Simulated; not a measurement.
Related calculations, starting from MgF2 (Sellaite).

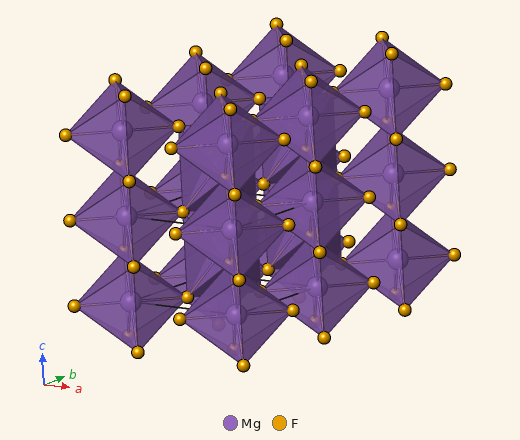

The structure (magnesium purple, fluorine orange). 1×2×2 cells are drawn. Some periodic images of atoms are drawn too.

Symmetry: P4_2/mnm, No. 136, tetragonal system. Conventional cell: a = 4.625 Å, b = 4.625 Å, c = 3.052 Å, α = 90.00°, β = 90.00°, γ = 90.00°. Mg has 6 F at 1.98 to 2.00 Å nearest. Nearest to F lie 3 Mg at 1.98 to 2.00 Å. Farther neighbours and most contacts between anions are not listed.

```xyz
6
Lattice="4.6250 0.0000 0.0000 0.0000 4.6250 0.0000 0.0000 0.0000 3.0520" Properties=species:S:1:pos:R:3 pbc="T T T"
Mg    0.0000    0.0000    0.0000
Mg    2.3125    2.3125    1.5260
F     1.4014    1.4014    0.0000
F     0.9111    3.7139    1.5260
F     3.2236    3.2236    0.0000
F     3.7139    0.9111    1.5260
```

The cell and positions come from the Crystallography Open Database and are kept as given unless a step says otherwise.

G0W0 on PBE, 4×4×6 mesh, hard PAW files, bands and screening cutoff raised together. Program: an electronic-structure code.

```
               run  1000 / bands  G0W0 gap (eV)
1122 bands, 380 eV        0.8913         11.752
 412 bands, 190 eV         2.427         11.439
 195 bands, 110 eV         5.128         11.205
```

Fit the values against 1000 / bands by a straight line and predict the withheld run, 681 bands, 270 eV (1000 / bands = 1.468). How good is the prediction?

Least squares: the means are x = 2.816 and y = 11.465 eV; Σ(x − x̄)(y − ȳ) = -1.142 and Σ(x − x̄)² = 9.202, so the slope is -0.1241.

G0W0: 11.815 −0.1241 x eV, with an r.m.s. residual of 0.053 eV. It predicts 11.632 eV; the run gave 11.614 eV, a miss of −0.018 eV, 3 % of the range of the series. The prediction is good.

With all rows in place the slope between neighbours lies between -0.239 and -0.08654, so the series is no line and its intercept is not to be trusted; the two rows nearest to it give 11.965 eV.

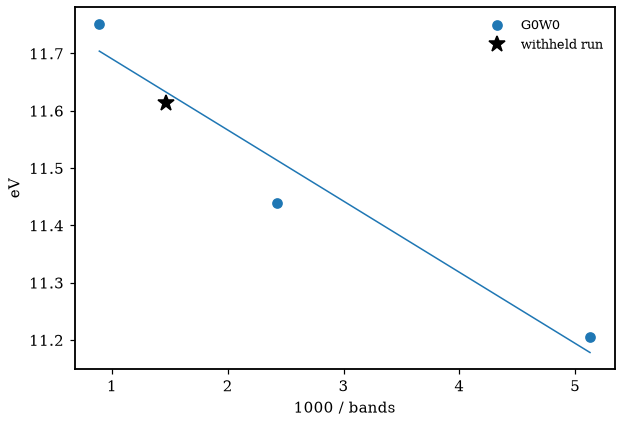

The fit and the withheld run.

Limits: not at the basis limit.

Wall times in the study that this comes from, which may hold more runs than are used here (G0W0, PBE, MgF2, 6 atoms, k-mesh 4×4×6, cutoff 1050 eV, contour deformation), all on 1 × NVIDIA H100 80GB HBM3 (shared by up to 3 runs) with 4 threads of AMD EPYC 7R13 (Zen 3), shared host:

| empty bands | screening cutoff | wall time |
| --- | --- | --- |
| 171 | 110 eV | 21 s |
| 388 | 190 eV | 35 s |
| 657 | 270 eV | 63 s |
| 1098 | 380 eV | 2.8 min |

[Paths, hosts, dates, memory and timing lines, banners, echoed tables and standing remarks are left out of the program output.]

[Logs are printed without paths, hosts, clocks, repeated set-up lines and the standing remarks that a program may print on its own settings, such as how far it seeks lower states.]

[Runs of the session that timed out or met a known fault of the program may be left out.]

[Cells called generated may have been cut or substituted from an entry of the Crystallography Open Database or the Materials Project.]

[Hosts, paths, dates, database ids (printed as entryN), source tags and the programs' standing remarks are cut or masked in the printed files.]
